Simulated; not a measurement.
# TiC: vibrational heat capacity

TiC, cubic, space group Fm3̄m (No. 225), a = 4.261 Å. The phonons behind the curve were computed with LDA by linear response on a 4 × 4 × 4 mesh of wavevectors (a plane-wave cutoff of 420 eV and 16 × 16 × 16 k-points), at the computed lattice constants.

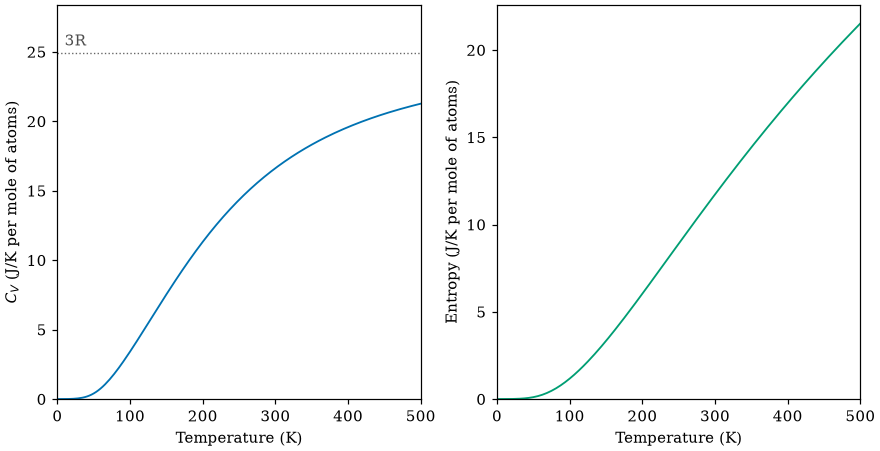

At 300 K the heat capacity is 16.6 J/K per mole of atoms, 67 % of the classical 3R = 24.9. Half of 3R is reached at 218 K. The highest phonon frequency is 745 cm⁻¹, which corresponds to 1072 K: far below that temperature the stiffest modes are hardly excited. The vibrational entropy at 300 K is 11.7 J/K per mole of atoms. All of this is harmonic, at constant volume.

Run time: 1.7 min on 8 threads of Arm Neoverse V2, shared host (DFPT phonons, LDA, TiC, 2 atoms, k-mesh 16×16×16, cutoff 420 eV, q-mesh 4×4×4).
